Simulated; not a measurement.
Molecular dynamics of C₂H₈InNO₂ (part 1 of 3)

- system: C₂H₈InNO₂
- method: RKS PBE-d3bjatm/def2-SVP

The geometry comes from this level: PBE0-D4/def2-TZVP.

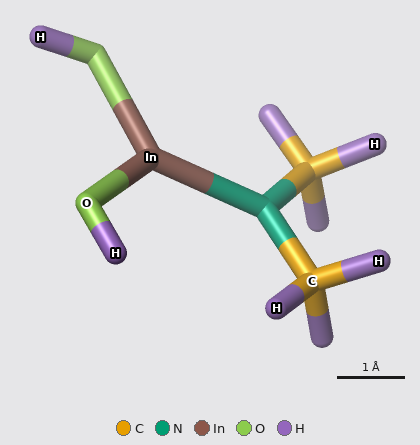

The input geometry (stick view, seen at a tilt). Sticks mark near contacts. Bond lengths as drawn: C–H 1.09 to 1.10 Å, C–N 1.44 Å, H–O 0.96 Å, In–N 2.00 Å and In–O 1.98 Å.

**Input file**
```yaml
crystal:
  periodic: [false, false, false]
  atoms:
    - {symbol: C, position_ang: [-0.399307, -1.164214, 1.225440]}
    - {symbol: N, position_ang: [0.269719, -0.340053, 0.256319]}
    - {symbol: C, position_ang: [1.700744, -0.502810, 0.251966]}
    - {symbol: In, position_ang: [-0.658007, 0.995945, -0.899713]}
    - {symbol: O, position_ang: [0.411238, 2.090177, -2.150707]}
    - {symbol: O, position_ang: [-2.614922, 1.318520, -0.942448]}
    - {symbol: H, position_ang: [-0.067131, -0.945115, 2.252379]}
    - {symbol: H, position_ang: [-0.209330, -2.233796, 1.046464]}
    - {symbol: H, position_ang: [-1.482133, -1.017387, 1.194610]}
    - {symbol: H, position_ang: [2.143437, -0.250445, 1.228037]}
    - {symbol: H, position_ang: [2.168804, 0.137321, -0.498678]}
    - {symbol: H, position_ang: [1.985141, -1.542049, 0.026532]}
    - {symbol: H, position_ang: [-0.142427, 2.683790, -2.663731]}
    - {symbol: H, position_ang: [-3.105826, 0.770114, -0.326470]}
basis:
  gaussian: {orbitals: def2-SVP}
hamiltonian: {xc: {name: PBE}, dispersion: d3bjatm}
md: {timestep: 1 fs, n_steps: 30, ensemble: nve, temperature: 1000, initial_velocities: maxwell_boltzmann, seed: 898}
```

Run on 4 threads of Arm Neoverse V2, 23 GiB of memory available, shared host.

Run as:
```bash
dft run in.yaml --threads 4 --pin off --events-out ev --progress --plain --max-ram 11315MiB
```

**Log**
```
Functional definition: PBE
  name "PBE"
  cite "Perdew, Burke & Ernzerhof, Phys. Rev. Lett. 77, 3865 (1996) doi:10.1103/PhysRevLett.77.3865"
  parent pbe
  parameter kappa = 0.804
  parameter beta = 0.06672455060314922
  exchange = pbe_x(kappa = kappa, mu = beta*pi^2/3)
  correlation = pbe_c(beta = beta)
1554 factors; their error is unknown
mean field evaluation 1: about -12923.2317 eV, gradient 1.1e2 eV
mean field evaluation 2: about -12823.3006 eV, gradient 2.3e2 eV
mean field evaluation 4: about -12945.8615 eV, gradient 2.7e1 eV
mean field evaluation 8: about -12947.3793 eV, gradient 5.3e-1 eV
mean field evaluation 16: about -12947.3188 eV, gradient 3.3e-4 eV
mean field -12947.31876963 eV, -475.8051887761 hartree, gradient 3.8e-5 eV, S^2 0.000000; 0 other end points of the search recorded, 0 dependent functions left out
the calculation of the forces begins
reference -12947.31881902 eV, -475.8051905911 hartree; 32, 32 occupied and 104, 104 virtual orbitals, 1554 factors
md step     0: t =     0.00 fs  T =  1000.0 K  F+E_penalty+E_count = -12947.59753471 eV  E_kin = 1.551120 eV  conserved = -12946.04641472 eV  (29 SCF iters)
these checks for a lower state are left out or cut short: starts, cluster_reference, orbital_swaps, neighbouring_geometries, increment
1554 factors; their error is unknown
mean field -12947.05557485 eV, -475.7955165461 hartree, gradient 1.4e-5 eV, S^2 0.000000; 0 other end points of the search recorded, 0 dependent functions left out
the calculation of the forces begins
reference -12947.05562437 eV, -475.7955183661 hartree; 32, 32 occupied and 104, 104 virtual orbitals, 1554 factors
md step     1: t =     1.00 fs  T =   848.0 K  F+E_penalty+E_count = -12947.33444497 eV  E_kin = 1.315385 eV  conserved = -12946.01905967 eV  (32 SCF iters, 3 dispersion substeps)
[... from here on the SCF iterations and repeated set-up lines of each step are left out, up to the last step ...]
md step     2: t =     2.00 fs  T =   654.2 K  F+E_penalty+E_count = -12947.00683736 eV  E_kin = 1.014796 eV  conserved = -12945.99204164 eV  (32 SCF iters, 3 dispersion substeps)
md step     3: t =     3.00 fs  T =   620.9 K  F+E_penalty+E_count = -12946.97668998 eV  E_kin = 0.963057 eV  conserved = -12946.01363306 eV  (32 SCF iters, 3 dispersion substeps)
md step     4: t =     4.00 fs  T =   618.3 K  F+E_penalty+E_count = -12946.97934717 eV  E_kin = 0.959068 eV  conserved = -12946.02027895 eV  (33 SCF iters, 3 dispersion substeps)
md step     5: t =     5.00 fs  T =   558.8 K  F+E_penalty+E_count = -12946.87671651 eV  E_kin = 0.866825 eV  conserved = -12946.00989152 eV  (33 SCF iters, 3 dispersion substeps)
md step     6: t =     6.00 fs  T =   508.6 K  F+E_penalty+E_count = -12946.79186962 eV  E_kin = 0.788824 eV  conserved = -12946.00304573 eV  (32 SCF iters, 3 dispersion substeps)
md step     7: t =     7.00 fs  T =   527.5 K  F+E_penalty+E_count = -12946.82387846 eV  E_kin = 0.818233 eV  conserved = -12946.00564586 eV  (33 SCF iters, 3 dispersion substeps)
md step     8: t =     8.00 fs  T =   596.8 K  F+E_penalty+E_count = -12946.94003153 eV  E_kin = 0.925744 eV  conserved = -12946.01428745 eV  (33 SCF iters, 3 dispersion substeps)
md step     9: t =     9.00 fs  T =   652.9 K  F+E_penalty+E_count = -12947.02992346 eV  E_kin = 1.012793 eV  conserved = -12946.01713028 eV  (33 SCF iters, 3 dispersion substeps)
md step    10: t =    10.00 fs  T =   699.2 K  F+E_penalty+E_count = -12947.08893793 eV  E_kin = 1.084587 eV  conserved = -12946.00435059 eV  (33 SCF iters, 3 dispersion substeps)
md step    11: t =    11.00 fs  T =   815.6 K  F+E_penalty+E_count = -12947.28288532 eV  E_kin = 1.265023 eV  conserved = -12946.01786232 eV  (33 SCF iters, 3 dispersion substeps)
md step    12: t =    12.00 fs  T =   897.0 K  F+E_penalty+E_count = -12947.42855679 eV  E_kin = 1.391293 eV  conserved = -12946.03726409 eV  (32 SCF iters, 3 dispersion substeps)
md step    13: t =    13.00 fs  T =   807.3 K  F+E_penalty+E_count = -12947.26831975 eV  E_kin = 1.252195 eV  conserved = -12946.01612433 eV  (32 SCF iters, 3 dispersion substeps)
md step    14: t =    14.00 fs  T =   671.9 K  F+E_penalty+E_count = -12947.04575090 eV  E_kin = 1.042217 eV  conserved = -12946.00353362 eV  (32 SCF iters, 3 dispersion substeps)
md step    15: t =    15.00 fs  T =   605.2 K  F+E_penalty+E_count = -12946.94643294 eV  E_kin = 0.938777 eV  conserved = -12946.00765559 eV  (33 SCF iters, 3 dispersion substeps)
md step    16: t =    16.00 fs  T =   589.7 K  F+E_penalty+E_count = -12946.92359212 eV  E_kin = 0.914666 eV  conserved = -12946.00892631 eV  (33 SCF iters, 3 dispersion substeps)
md step    17: t =    17.00 fs  T =   594.4 K  F+E_penalty+E_count = -12946.93454747 eV  E_kin = 0.921972 eV  conserved = -12946.01257541 eV  (33 SCF iters, 3 dispersion substeps)
md step    18: t =    18.00 fs  T =   575.9 K  F+E_penalty+E_count = -12946.91293768 eV  E_kin = 0.893294 eV  conserved = -12946.01964354 eV  (33 SCF iters, 3 dispersion substeps)
md step    19: t =    19.00 fs  T =   507.3 K  F+E_penalty+E_count = -12946.79549481 eV  E_kin = 0.786938 eV  conserved = -12946.00855707 eV  (33 SCF iters, 3 dispersion substeps)
md step    20: t =    20.00 fs  T =   483.7 K  F+E_penalty+E_count = -12946.75433598 eV  E_kin = 0.750334 eV  conserved = -12946.00400244 eV  (34 SCF iters, 3 dispersion substeps)
md step    21: t =    21.00 fs  T =   554.3 K  F+E_penalty+E_count = -12946.87212703 eV  E_kin = 0.859744 eV  conserved = -12946.01238300 eV  (33 SCF iters, 3 dispersion substeps)
md step    22: t =    22.00 fs  T =   653.1 K  F+E_penalty+E_count = -12947.03117176 eV  E_kin = 1.012993 eV  conserved = -12946.01817862 eV  (33 SCF iters, 3 dispersion substeps)
md step    23: t =    23.00 fs  T =   706.6 K  F+E_penalty+E_count = -12947.11976956 eV  E_kin = 1.096025 eV  conserved = -12946.02374441 eV  (34 SCF iters, 3 dispersion substeps)
md step    24: t =    24.00 fs  T =   675.4 K  F+E_penalty+E_count = -12947.06285527 eV  E_kin = 1.047583 eV  conserved = -12946.01527226 eV  (32 SCF iters, 3 dispersion substeps)
md step    25: t =    25.00 fs  T =   622.5 K  F+E_penalty+E_count = -12946.97152144 eV  E_kin = 0.965615 eV  conserved = -12946.00590656 eV  (34 SCF iters, 3 dispersion substeps)
md step    26: t =    26.00 fs  T =   616.9 K  F+E_penalty+E_count = -12946.96884820 eV  E_kin = 0.956860 eV  conserved = -12946.01198848 eV  (34 SCF iters, 3 dispersion substeps)
md step    27: t =    27.00 fs  T =   607.3 K  F+E_penalty+E_count = -12946.96534585 eV  E_kin = 0.942001 eV  conserved = -12946.02334521 eV  (34 SCF iters, 3 dispersion substeps)
md step    28: t =    28.00 fs  T =   533.1 K  F+E_penalty+E_count = -12946.83422185 eV  E_kin = 0.826932 eV  conserved = -12946.00729032 eV  (34 SCF iters, 3 dispersion substeps)
md step    29: t =    29.00 fs  T =   505.0 K  F+E_penalty+E_count = -12946.78579955 eV  E_kin = 0.783291 eV  conserved = -12946.00250871 eV  (34 SCF iters, 3 dispersion substeps)
these checks for a lower state are left out or cut short: starts, cluster_reference, orbital_swaps, neighbouring_geometries, increment
1554 factors; their error is unknown
mean field -12946.60885562 eV, -475.7790999174 hartree, gradient 2.1e-5 eV, S^2 0.000000; 0 other end points of the search recorded, 0 dependent functions left out
the calculation of the forces begins
reference -12946.60890751 eV, -475.7791018244 hartree; 32, 32 occupied and 104, 104 virtual orbitals, 1554 factors
1554 factors; their error is unknown
mean field evaluation 256: about -12944.9594 eV, gradient 2.6e1 eV
mean field -12946.60885562 eV, -475.7790999173 hartree, gradient 3.2e-5 eV, S^2 0.000000; 1 other end points of the search recorded, 0 dependent functions left out
the calculation of the forces begins
reference -12946.60890751 eV, -475.7791018244 hartree; 32, 32 occupied and 104, 104 virtual orbitals, 1554 factors
md step    30: t =    30.00 fs  T =   552.8 K  F+E_penalty+E_count = -12946.87762060 eV  E_kin = 0.857415 eV  conserved = -12946.02020560 eV  (33 SCF iters, 3 dispersion substeps)
```

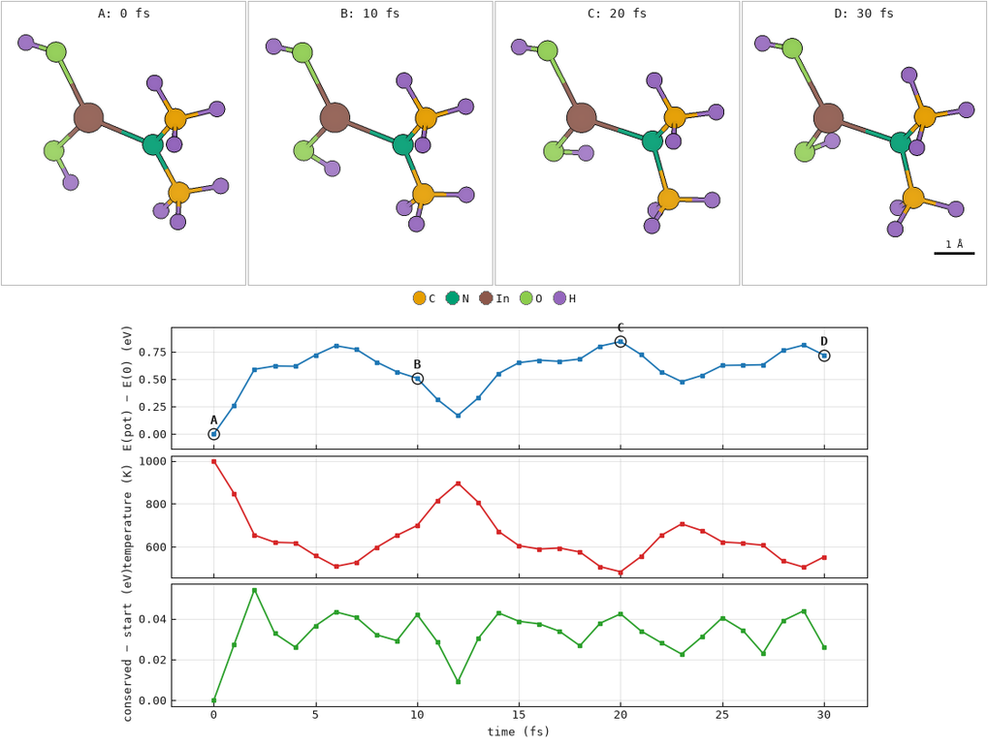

Frames of the molecular dynamics (ball-and-stick, seen at a tilt) above the curves, on which the letters mark them. The trajectory kept here has 31 frames over 30 fs. The temperature starts at 1000 K, ranges from 484 to 1000 K and averages 586 K over the second half. The potential energy ends 0.720 eV above its first value. The conserved quantity stays within 0.054 eV. After an unweighted best fit of the last frame on the first, the root-mean-square displacement is 0.43 Å, and H14 has moved furthest (0.96 Å).

```
Total energy: -12946.87767249 eV, -475.7889787552 hartree
Atom 0 at    -0.474163    -0.997740     1.338079 Å, force    -1.131982     0.589921     0.653707 eV/Å
Atom 1 at     0.267842    -0.529740     0.167425 Å, force     1.138632    -0.242471    -0.135505 eV/Å
Atom 2 at     1.788588    -0.744398     0.178698 Å, force    -1.798393     2.063526     1.062241 eV/Å
Atom 3 at    -0.640898     1.048237    -0.870361 Å, force    -0.036931     0.013177    -0.602985 eV/Å
Atom 4 at     0.421439     2.208369    -2.251741 Å, force     0.592616    -1.450895     1.346568 eV/Å
Atom 5 at    -2.740533     1.069118    -0.957533 Å, force     0.510022    -0.826666    -0.454019 eV/Å
Atom 6 at    -0.351961    -0.408059     2.333404 Å, force    -0.059401     0.048752    -1.079911 eV/Å
Atom 7 at    -0.153026    -2.004962     1.750186 Å, force    -0.349282     0.082867    -0.994607 eV/Å
Atom 8 at    -1.626462    -0.936659     1.053099 Å, force     1.857008    -0.442857     0.744430 eV/Å
Atom 9 at     2.141383    -0.347457     1.259114 Å, force     0.156060    -0.814784    -2.251462 eV/Å
Atom 10 at     2.251314    -0.259553    -0.752424 Å, force    -0.338239     0.074053     1.294390 eV/Å
Atom 11 at     1.978799    -1.801237     0.001583 Å, force     0.182493    -0.881354     0.478422 eV/Å
Atom 12 at    -0.205688     2.787056    -2.668590 Å, force    -1.048829     0.899337    -0.628529 eV/Å
Atom 13 at    -2.989535     0.230306    -1.451441 Å, force     0.326226     0.887394     0.567260 eV/Å
Dipole moment:     0.093784    -0.267863     0.109073 e Å
```

**Trajectory as extended XYZ (Å, eV, eV/Å), 31 frames, from step=0 to step=30**
```
14
Properties=species:S:1:pos:R:3:forces:R:3 step=0 time_fs=0.0 energy=-12947.59754 temperature=1000.0
C    -0.3993   -1.1642    1.2254    0.0914   0.2466  -0.2693
N     0.2697   -0.3401    0.2563    0.2454  -0.3384   0.2600
C     1.7007   -0.5028    0.2520   -0.3585   0.1024  -0.0573
In   -0.6580    0.9959   -0.8997   -0.0689  -0.0363   0.0723
O     0.4112    2.0902   -2.1507    0.9710  -0.0495  -0.0963
O    -2.6149    1.3185   -0.9424   -0.4335   0.6231  -0.5610
H    -0.0671   -0.9451    2.2524    0.1501   0.0719   0.5524
H    -0.2093   -2.2338    1.0465    0.0798  -0.5656  -0.0511
H    -1.4821   -1.0174    1.1946   -0.5582   0.0719  -0.0086
H     2.1434   -0.2504    1.2280    0.2733   0.1108   0.4937
H     2.1688    0.1373   -0.4987    0.2622   0.3198  -0.3792
H     1.9851   -1.5420    0.0265    0.1912  -0.5287  -0.1041
H    -0.1424    2.6838   -2.6637   -0.5036   0.4560  -0.3814
H    -3.1058    0.7701   -0.3265   -0.3417  -0.4839   0.5297
14
Properties=species:S:1:pos:R:3:forces:R:3 step=1 time_fs=1.0 energy=-12947.33445 temperature=848.0
C    -0.4011   -1.1530    1.2174    1.2805  -0.0518   1.7621
N     0.2617   -0.3504    0.2586    1.0479  -0.1076  -0.1214
C     1.7129   -0.5085    0.2563   -1.6886  -1.5472  -1.7699
In   -0.6573    0.9985   -0.8995   -0.0474  -0.1668   0.1926
O     0.4051    2.0906   -2.1502    2.7712  -1.9453   1.5222
O    -2.6157    1.3122   -0.9439   -0.7799   0.2463  -0.1335
H    -0.0675   -0.9345    2.3158   -0.3477  -0.0954  -1.0335
H    -0.1973   -2.2341    1.0931    0.0021  -0.3951  -0.1788
H    -1.4550   -0.9973    1.1746   -1.5680   0.0998   0.0394
H     2.1165   -0.2594    1.1938    1.0773   0.4728   2.0610
H     2.1448    0.1052   -0.5137    0.5849   0.7530  -0.6999
H     1.9952   -1.5761   -0.0116   -0.0569   0.4272   0.3170
H    -0.1225    2.6558   -2.6327   -2.2721   2.4146  -2.0606
H    -3.1110    0.7181   -0.3541   -0.0031  -0.1046   0.1032
14
Properties=species:S:1:pos:R:3:forces:R:3 step=2 time_fs=2.0 energy=-12947.00684 temperature=654.2
C    -0.4018   -1.1417    1.2107    1.6694  -0.6481   3.0574
N     0.2544   -0.3609    0.2609    1.8132   0.1516  -0.5341
C     1.7237   -0.5155    0.2591   -2.5423  -2.5154  -3.1573
In   -0.6565    1.0011   -0.8993   -0.0629  -0.2885   0.3142
O     0.4007    2.0898   -2.1487    3.2438  -2.3380   1.8192
O    -2.6169    1.3061   -0.9454   -1.1700  -0.2555   0.3109
H    -0.0713   -0.9248    2.3694   -0.5781  -0.1067  -1.8848
H    -0.1852   -2.2381    1.1380   -0.1170  -0.0433  -0.2908
H    -1.4428   -0.9762    1.1550   -2.0266   0.0592   0.1027
H     2.0999   -0.2639    1.1792    1.5821   0.7118   3.0320
H     2.1264    0.0803   -0.5354    0.7073   0.9103  -0.6991
H     2.0048   -1.6060   -0.0467   -0.2187   1.0903   0.6972
H    -0.1244    2.6510   -2.6213   -2.6849   2.8770  -2.4301
H    -3.1162    0.6651   -0.3807    0.3847   0.3952  -0.3372
```

Timing: the run behind this (14 atoms in its input) needed 55 s on 4 threads of Arm Neoverse V2. The machine was shared with other jobs. The program was a development build.
